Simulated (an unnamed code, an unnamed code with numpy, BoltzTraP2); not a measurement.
# CdCl2: electron mobility, acoustic against temperature, fitted and tested on a withheld row

System: CdCl2, 1 Cd and 2 Cl in the cell, space group P-4m2. Cell as run: a = 3.986, b = 3.986, c = 5.658 Å, angles 90.0, 90.0, 90.0°, 3 atoms. From the study “What limits the mobility in CdCl2”.

Method: DFT PBEsol, scalar-relativistic, plane waves, PAW (unnamed code). Settings shared by all rows: cutoff 420 eV. The relaxation-time mobilities include in-scattering, computed again from the inputs after a first pass without it. The continuum model cannot tell whether a carrier traps itself on a few atoms, as holes do in many halides and oxides. Two models stand side by side: the polaron model dresses the carrier and counts polar modes alone, while the relaxation-time model keeps the bare mass and adds acoustic and impurity scattering, so their mobilities need not agree. Hellwarth's formula also reads low where kT is well under the phonon energy, by about 3kT/2ħω. These are closed-form models on parabolic, isotropic bands, good for trends.

Models at n = N_ionised = 1e16 cm^-3; no intervalley or optical deformation scattering.

Computed values, one withheld:

```
temperature (K)  electron mobility, acoustic (cm²/Vs)
            100                                 69200
            150                                 37700
            200                                 24500
            300                                 13300
            400                                  8650
            500                                     ?
            700                                  3740
```

Q: Choose a law, fit it, and give the withheld electron mobility, acoustic (temperature = 500 K).

**Law.** Phonon-limited mobilities often follow a power of the temperature over a limited range, a straight line of ln μ against ln T. Only rows from 200 K up are used. In symbols, ln μ = c0 + c1 ln T, with electron mobility, acoustic in cm²/Vs.

**Fit.** Least squares on 4 rows: the means are 5.88617 for ln T and 9.2235 for ln μ; the sums about the means are Sxx = 0.832076 and Sxy = -1.24803. So c1 = Sxy/Sxx = -1.4999 and c0 = 9.2235 − c1 × 5.88617 = 18.052.

```
temperature (K)    ln T     ln μ  computed      fit  computed − fit
            200  5.2983  10.1064     24500  24467.0            33.0
            300  5.7038   9.4955     13300  13318.0           -18.0
            400  5.9915   9.0653      8650   8650.3            -0.3
            700  6.5511   8.2268      3740   3736.9             3.1
```

The exponent is c1 = -1.5, so μ goes as T^-1.5 over this range. This recovers the T^(−3/2) law that the deformation-potential formula has built in.

**Prediction.** At temperature = 500 K, ln T = 6.2146, the fit gives ln μ = 8.7307, so the law predicts 6190.2 cm²/Vs. The computed value is 6190 cm²/Vs, within one unit of its last digit of the prediction. The row lies between fitted rows, so this is an interpolation.

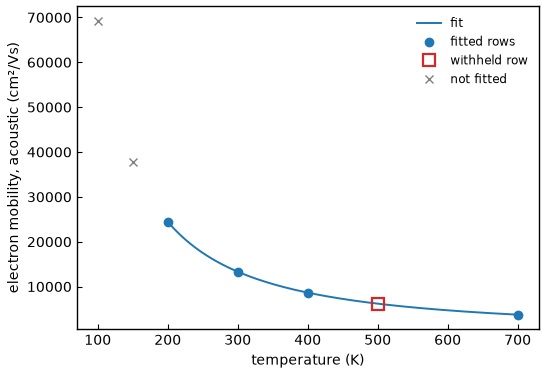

The rows, the fitted law and the withheld row.

Wall times in the study that this comes from, which may hold more runs than are used here (PBEsol, CdCl2, 3 atoms), all on 2 threads of Arm Neoverse V2, shared host:

| program | run | k-mesh | cutoff | dense mesh | runs | wall time |
| --- | --- | --- | --- | --- | --- | --- |
| unnamed code | SCF | 4×4×4 | 420 eV | – | 1 | 1.8 s |
| unnamed code | cell relaxation | 6×6×4 | 420 eV | – | 2 | 5.5 to 23 s each |
| unnamed code | SCF, dense-mesh levels and bands, from a saved state | 6×6×4 | 420 eV | 14×14×10 | 1 | 21 s |
| unnamed code | SCF and states at listed k-points, from a saved state | 6×6×4 | 420 eV | – | 1 | 10 s |
| BoltzTraP2 | BoltzTraP2 interpolation and integration | – | – | 14×14×10 | 1 | 3.8 s |
| unnamed code | relaxation of atoms and states at listed k-points | 6×6×4 | 420 eV | – | 6 | 8.2 to 13 s each |
| unnamed code | SCF | 6×6×4 | 420 eV | – | 1 | 3.5 s |
| unnamed code | DFPT phonons | 6×6×4 | 420 eV | – | 1 | 64 s |

[Launcher and loader lines and one remark on files are left out of these logs.]

[Logs are printed without paths, hosts, clocks, repeated set-up lines and the standing remarks that a program may print on its own settings, such as how far it seeks lower states.]

[Hosts, paths, dates, database ids (printed as entryN), source tags and the programs' standing remarks are cut or masked in the printed files.]
